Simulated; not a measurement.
# Single-point calculation, with input and output: Na$_{2}$Au

The run: single-point calculation of Na$_{2}$Au (I4/mcm, 6 atoms in the cell). Method and program: DFT r2SCAN, scalar-relativistic, plane waves, PAW, no spin polarisation.

The structure derives from an entry of the Crystallography Open Database. It belongs to a series of runs on one base structure; here: the database's cell and atoms. Figures and captions count atoms from 1; the log counts them from 0 in places.

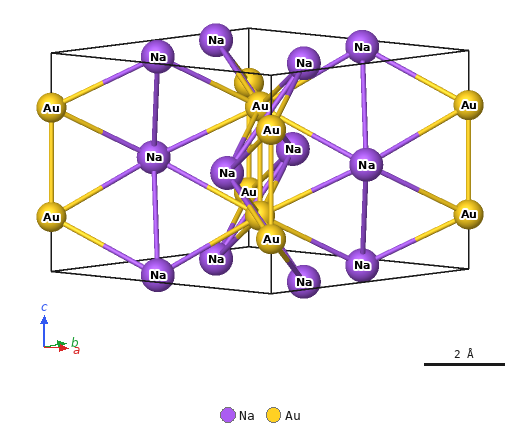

*The structure as given in the input (ball-and-stick view of the cell 2 times as large as that of the calculation, set on its symmetry axes, seen at an oblique angle). An atom can appear more than once, as a periodic image.*

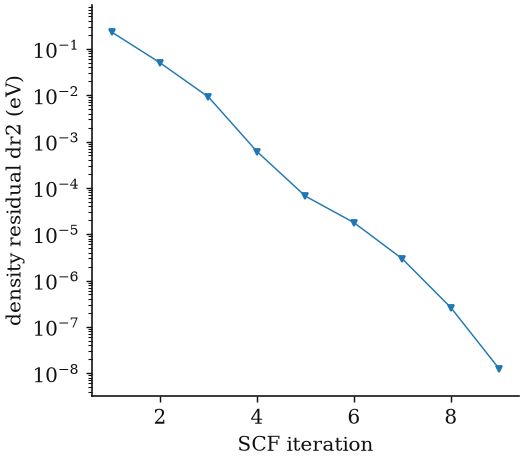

*Convergence of the self-consistent field: density residual dr2 against the SCF iteration.*

The residual falls at every step.

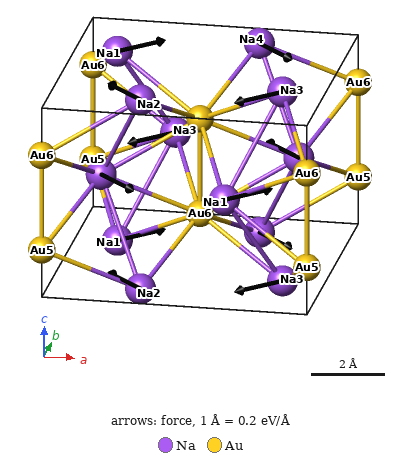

*Forces on the atoms as black arrows (ball-and-stick view of the cell 2 times as large as that of the calculation, set on its symmetry axes, seen at an oblique angle; atoms are numbered from 1 in the order of the input).*

The largest act on all 4 Na atoms (0.32 eV/Å). The geometry is not a stationary point of this energy.

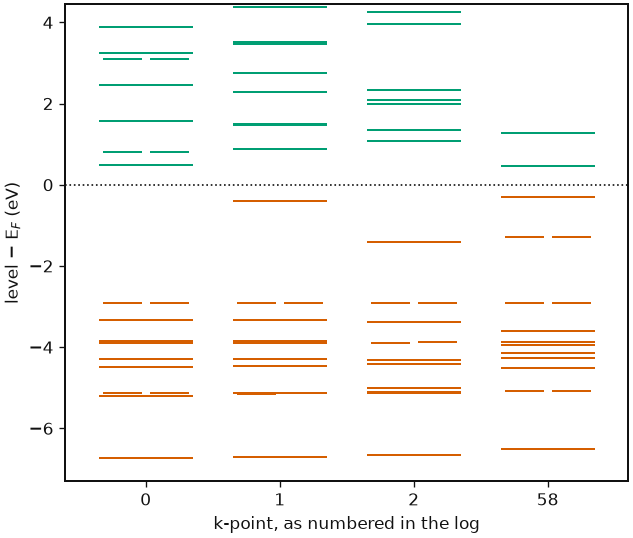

*Kohn–Sham levels near the Fermi level (dotted) at the few k-points that the log prints; levels within 0.02 eV of each other stand side by side.*

The system is metallic on the full mesh.

These pictures come from the run below.

**Input file**
```yaml
crystal:
  lattice:
    - [-3.7085, 3.7085, 2.761]
    - [3.7085, -3.7085, 2.761]
    - [3.7085, 3.7085, -2.761]
  atoms:
    - { symbol: Na, position: [0.658, 0.158, 0.816] }
    - { symbol: Na, position: [0.158, 0.342, 0.5] }
    - { symbol: Na, position: [0.342, 0.842, 0.184] }
    - { symbol: Na, position: [0.842, 0.658, 0.5] }
    - { symbol: Au, position: [0.25, 0.25, 0.0] }
    - { symbol: Au, position: [0.75, 0.75, 0.0] }
basis:
  ecutwfc: 500
kpoints:
  mp_grid: { grid: [8, 8, 8] }
hamiltonian:
  xc: r2scan
scf:
  occupations: { method: gaussian, width: 0.1 }
output:
  forces: true
  stress: true
  eigenvalues: true
  populations: true
```

Launch command:
```bash
dft run input.yaml --threads 2 --pin off --max-ram 5120MiB --backend cpu --events-out ev --progress --plain --runs-dir out
```

**Log**
```
Engine: dft, x86_64-unknown-linux-gnu
Pseudopotentials: kind: paw
Pseudopotential: Na, paw, valence charge 9, recommended cutoff 500 eV (meta_gga), Na.paw
Pseudopotential: Au, paw, valence charge 19, recommended cutoff 500 eV (meta_gga), Au.paw
Functional definition: r2SCAN
  parameter k0 = 0.174
  parameter k1 = 0.065
  parameter a1 = 4.9479
  exchange = r2scan_x(k0 = k0, k1 = k1, a1 = a1)
  correlation = r2scan_c
Crystal: 6 atoms, lattice volume = 151.888 Å³
Basis set: ecut = 500 eV, 3823 PW (Γ), exchange–correlation on 180×180×180 points (64 copies of the dense FFT grid, shifted against one another)
Bands: 45, of which v1, the nominal top of the filled ones, is band 37 counted from 1 (36 counted from 0)
Symmetry: 16 space group operations
Space group: I4/mcm (ITA 140), of the structure as read, at distance tolerance 5.3e-5 Å
k-points: 59 of 512
Non-local potential: Na, projectors of the file, l = 0: 3, l = 1: 2, l = 2: 1
Non-local potential: Au, projectors of the file, l = 0: 3, l = 1: 2, l = 2: 2, l = 3: 1
PAW form: soft (Blöchl's): semilocal exchange-correlation on the pseudo side does not see the compensation charge
PAW frozen core: Na, regenerated for the run's functional (the file was generated under x = pbe(κ = 0.804, μ = 0.2195149727645171), c = pbe(β = 0.06672455060314922))
PAW frozen core: Au, regenerated for the run's functional (the file was generated under x = pbe(κ = 0.804, μ = 0.2195149727645171), c = pbe(β = 0.06672455060314922))
PAW one-centre angular grid: Na, 302 points (default); XC on 339 of its mesh's 2595 points in the sphere
PAW one-centre angular grid: Au, 590 points (default); XC on 160 Gauss nodes
Initial density: superposition of atomic densities (neutral atoms: chi_scale 0, normalization atom), corrected by the library's trained network
Initial wavefunctions: pseudopotential atomic-orbital guess
Functional: x = r2scan, c = r2scan; τ floored in thin density (d = 2e-4 eV/Å³)
SCF iter   1: F=—  HF=-32283.090442 eV  |F-HF|=—  |Δ(HF+E_count)|=         —  Δρ=1.03e-2  dr2=2.32e-1  dr2_τ=3.08e-2  ethr=1.77e-3  ⟨swp⟩=7.9  Hψ=10262  notcnv=0  defer=17
preconditioner: auto → Kerker (q_TF=auto, 2.420 Å⁻¹)  [metal: Δε(μ)=0.007 eV  Ē_g=7.635 eV  σ=0.100 eV  W_gap=0.04  n_scr=38 (ndim 8)  ℏωp=15.4 eV  f_vac=0.000  D(μ)=2.47/eV (n_scr^D=16)]
SCF iter   2: F=—  HF=-32283.069203 eV  |F-HF|=—  |Δ(HF+E_count)|=   2.12e-2  Δρ=3.70e-3  dr2=5.01e-2  dr2_τ=4.36e-3  ethr=3.14e-4  ⟨swp⟩=2.6  Hψ=4785  notcnv=0  defer=143
SCF iter   3: F=—  HF=-32283.064657 eV  |F-HF|=—  |Δ(HF+E_count)|=   4.55e-3  Δρ=1.50e-3  dr2=9.14e-3  dr2_τ=2.71e-4  ethr=6.77e-5  ⟨swp⟩=2.7  Hψ=3794  notcnv=0  defer=143
SCF iter   4: F=—  HF=-32283.064520 eV  |F-HF|=—  |Δ(HF+E_count)|=   1.37e-4  Δρ=4.51e-4  dr2=6.09e-4  dr2_τ=1.01e-5  ethr=1.24e-5  ⟨swp⟩=2.1  Hψ=3062  notcnv=0  defer=143
SCF iter   5: F=—  HF=-32283.064652 eV  |F-HF|=—  |Δ(HF+E_count)|=   1.32e-4  Δρ=2.09e-4  dr2=6.61e-5  dr2_τ=5.57e-6  ethr=8.22e-7  ⟨swp⟩=2.0  Hψ=3294  notcnv=0  defer=143
SCF iter   6: F=—  HF=-32283.064635 eV  |F-HF|=—  |Δ(HF+E_count)|=   1.71e-5  Δρ=8.02e-5  dr2=1.78e-5  dr2_τ=4.25e-7  ethr=8.94e-8  ⟨swp⟩=2.0  Hψ=4028  notcnv=0  defer=143
SCF iter   7: F=—  HF=-32283.064638 eV  |F-HF|=—  |Δ(HF+E_count)|=   3.57e-6  Δρ=2.80e-5  dr2=2.93e-6  dr2_τ=6.53e-8  ethr=2.40e-8  ⟨swp⟩=2.1  Hψ=3165  notcnv=0  defer=143
SCF iter   8: F=—  HF=-32283.064640 eV  |F-HF|=—  |Δ(HF+E_count)|=   1.71e-6  Δρ=8.75e-6  dr2=2.60e-7  dr2_τ=5.32e-9  ethr=3.96e-9  ⟨swp⟩=2.3  Hψ=3917  notcnv=0  defer=143
SCF iter   9: F=-32283.064640 eV  HF=-32283.064640 eV  |F-HF|=9.60e-9  |Δ(HF+E_count)|=   4.67e-9  Δρ=2.73e-6  dr2=1.23e-8  dr2_τ=8.98e-10  ethr=1.35e-10  ⟨swp⟩=10.2  Hψ=11730  notcnv=0
SCF 1 converged in 9 iterations: F = -32283.064640 eV  dr2 = 1.23e-8
  greatest PAW one-centre occupation: 1.003 electrons in one spin orbital (limit 2), on the Au atom at site 5 (counted from 0), in its partial waves of l = 0
SCF converged after 9 iterations
Free energy (F): -32283.064640 eV
Harris-Foulkes:  -32283.064640 eV  (|F-HF|=9.60e-9)
Internal energy: -32283.051303 eV  (E = F + TS)
E sigma→0 (E₀):  -32283.057971 eV
Entropy (-TS):   -0.013337 eV (-2.223 meV/atom)
Fermi energy:    6.538582 eV
--- Per-component energies (eV) ---
  E_band       = -1801.398895
  E_kinetic    = 1694.365754
  E_local      = -11474.487330  (includes V_loc(G=0)·N_el)
  E_nonlocal   = 611.426361
  E_hartree    = 4550.340072
  E_xc         = -582.094384
  E_vxc        = -835.330708  (∫ρ·V_xc dr)
  E_paw        = -20531.899744  (= ΣΔE_a)
  E_vpaw       = -961.409323  (= ΣTr[D̂ρ^β])
  E_aug_tail   = 0.001457  (compensation charges beyond the density's cutoff)
  E_vtau       = 63.357831  (kinetic-family band-sum trace: ∫τ·v_τ [+ j·A + Jᵃ·Aᵃ] dr)
  E_ewald      = -6550.245770
  E_core_change = -0.457717  (= ΣΔE_core)
  E_smearing   = -0.013337  (= −TS)
  E_closure    = 0.000000  (closes the sum)
  Σ components = -32283.064640   (vs F -32283.064640, Δ=0.00e0)
--- Forces (eV/Å), atoms counted from 1 ---
  atom   1  Na     0.22876860     0.22876860     0.00000000
  atom   2  Na    -0.22876860     0.22876860     0.00000000
  atom   3  Na    -0.22876860    -0.22876860     0.00000000
  atom   4  Na     0.22876860    -0.22876860     0.00000000
  atom   5  Au    -0.00000000     0.00000000     0.00000000
  atom   6  Au    -0.00000000    -0.00000000     0.00000000
  max |Σ_I F_I| component: 2.69e-17 eV/Å
--- Stress (GPa, compression-positive) ---
       -1.039757      -0.000000       0.000000
       -0.000000      -1.039757       0.000000
       -0.000000      -0.000000       0.021301
  P = ⅓ Tr σ = -0.6861 GPa (-6.861 kbar)
--- Band table (eV; the first three rows and the last of 59) ---
  k-point 0: bands = ["-101.0143", "-101.0054", "-51.9724", "-51.8446", "-51.8446", "-51.8258", "-51.8258", "-51.7648", "-48.5954", "-48.5929", "-48.5902", "-48.5902", "-19.0623", "-19.0584", "-19.0447", "-19.0447", "-19.0304", "-19.0177", "-19.0177", "-19.0031", "-18.9727", "-18.9727", "-18.9669", "-18.9632", "-0.1873", "1.3418", "1.4063", "1.4063", "2.0570", "2.2545", "2.6343", "2.6896", "3.2179", "3.6155", "3.6155", "7.0318", "7.3369", "7.3369", "8.1136", "8.9917", "9.6380", "9.6380", "9.7874", "10.4261", "11.9635"]
  k-point 1: bands = ["-101.0143", "-101.0054", "-51.9724", "-51.8446", "-51.8446", "-51.8258", "-51.8258", "-51.7648", "-48.5953", "-48.5929", "-48.5903", "-48.5902", "-19.0623", "-19.0572", "-19.0468", "-19.0448", "-19.0277", "-19.0186", "-19.0176", "-19.0036", "-18.9732", "-18.9731", "-18.9668", "-18.9630", "-0.1641", "1.3930", "1.4041", "1.4149", "2.0698", "2.2432", "2.6383", "2.6820", "3.1993", "3.6154", "3.6155", "6.1399", "7.4151", "8.0167", "8.0415", "8.8214", "9.2942", "10.0166", "10.0532", "10.9257", "11.6261"]
  k-point 2: bands = ["-101.0143", "-101.0054", "-51.9724", "-51.8447", "-51.8446", "-51.8258", "-51.8258", "-51.7648", "-48.5949", "-48.5928", "-48.5907", "-48.5902", "-19.0624", "-19.0535", "-19.0504", "-19.0450", "-19.0225", "-19.0215", "-19.0174", "-19.0053", "-18.9744", "-18.9738", "-18.9670", "-18.9624", "-0.1100", "1.3989", "1.4358", "1.5376", "2.1139", "2.2166", "2.6479", "2.6620", "3.1577", "3.6151", "3.6155", "5.1380", "7.6094", "7.8941", "8.5317", "8.6304", "8.8740", "10.4956", "10.8001", "11.0799", "11.4985"]
  k-point 58: bands = ["-101.0143", "-101.0054", "-51.9724", "-51.8447", "-51.8447", "-51.8258", "-51.8258", "-51.7648", "-48.5925", "-48.5925", "-48.5925", "-48.5911", "-19.0647", "-19.0586", "-19.0366", "-19.0330", "-19.0287", "-19.0287", "-19.0131", "-19.0131", "-18.9839", "-18.9688", "-18.9688", "-18.9603", "0.0405", "1.4567", "1.4567", "2.0207", "2.2814", "2.3827", "2.5935", "2.6773", "2.9412", "3.6144", "3.6144", "5.2493", "5.2493", "6.2416", "6.9902", "7.8163", "11.6882", "11.6882", "12.0207", "12.1279", "14.0773"]
--- Löwdin populations: 6 sites ---
  site symbol       q [e]
     0     Na      8.7677
     1     Na      8.7677
     2     Na      8.7677
     3     Na      8.7677
     4     Au     19.2716
     5     Au     19.2716
  spilling = 0.005216 (of n_electrons = 74.000000)
```

**Key numbers**

| quantity | value |
| --- | --- |
| outcome | converged |
| space group (tolerance 0.01 Å) | I4/mcm (140) |
| electrons treated | 74 |
| free energy | −32283.0646 eV |
| Fermi energy | 6.539 eV |
| gap on the k-point mesh | none (metallic) |
| pressure | −0.69 GPa |
| largest force (length of the vector) | 0.324 eV/Å |
| hardware | 2 threads of Intel Xeon (Granite Rapids), 32 GiB of memory available, shared host |
| wall time | 12 s (CPU time 24 s) |
| peak memory | 1.1 GiB |

**Remarks**

Spin–orbit coupling is left out, which matters for Au.
